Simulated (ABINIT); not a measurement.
# Structure of TaSe₂

TaSe₂, trigonal, space group P3̄m1 (No. 164), a = 3.398 Å and c = 6.124 Å. Cell and atoms were relaxed with LDA in ABINIT.

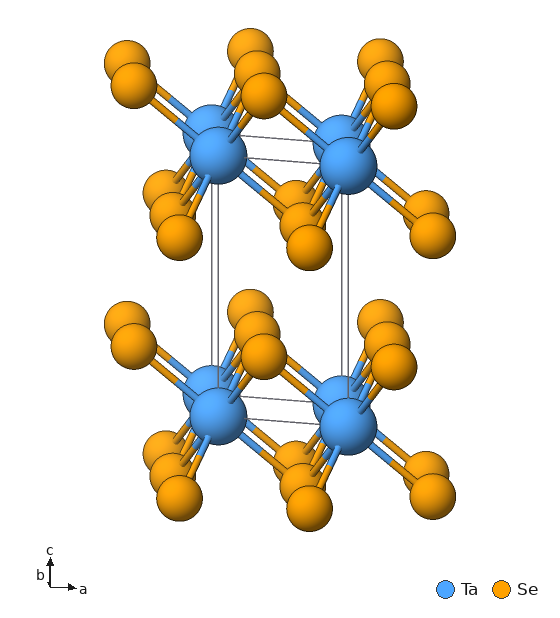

Thin lines mark the conventional cell. Atoms beyond the cell are drawn where they complete the neighbours of those inside.

## Exercises

1. How many Se atoms surround each Ta, and how are they arranged?
2. And seen from Se: to which atoms is it bound?
3. Which formula do these two numbers give?

## Answers

1. Six Se, at the corners of a distorted octahedron, 2.57 Å away.
2. To three Ta.
3. Each Ta has 6 bonds to Se and each Se has 3 to Ta, so there are 6/3 = 2 Se for each Ta: TaSe₂.

Run time: 2.3 min on 8 MPI ranks of Arm Neoverse V2, shared host (ABINIT, relax cell and atoms, LDA, TaSe2, 3 atoms, k-mesh 9×9×4, cutoff 544.2 eV).
